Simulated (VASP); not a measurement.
# Electron bands of ZnPt, by element

ZnPt, tetragonal, space group P4/mmm (No. 123); a = 2.785 Å and c = 3.414 Å. Calculated in VASP with the LDA functional (13 × 13 × 11 k-points). The size of the dots shows how much of each state lies on each element, as shares of the weight projected on atoms.

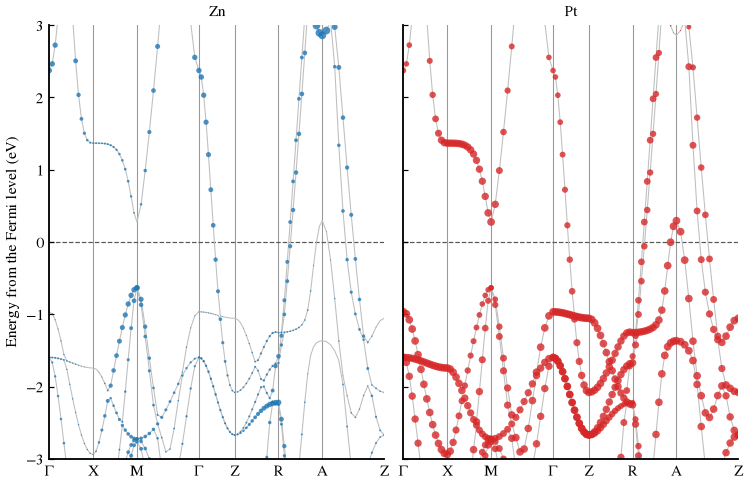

Within 0.3 eV of the Fermi level the states on these lines have 85 % of their weight on Pt and 15 % on Zn. The run leaves out spin–orbit coupling, which for Pt splits and shifts bands noticeably.

The run (VASP, SCF and bands, LDA, ZnPt, 2 atoms, k-mesh 13×13×11, cutoff 400 eV) took 15 s on 2 MPI ranks of Intel Xeon 6975P-C (Granite Rapids), shared host.
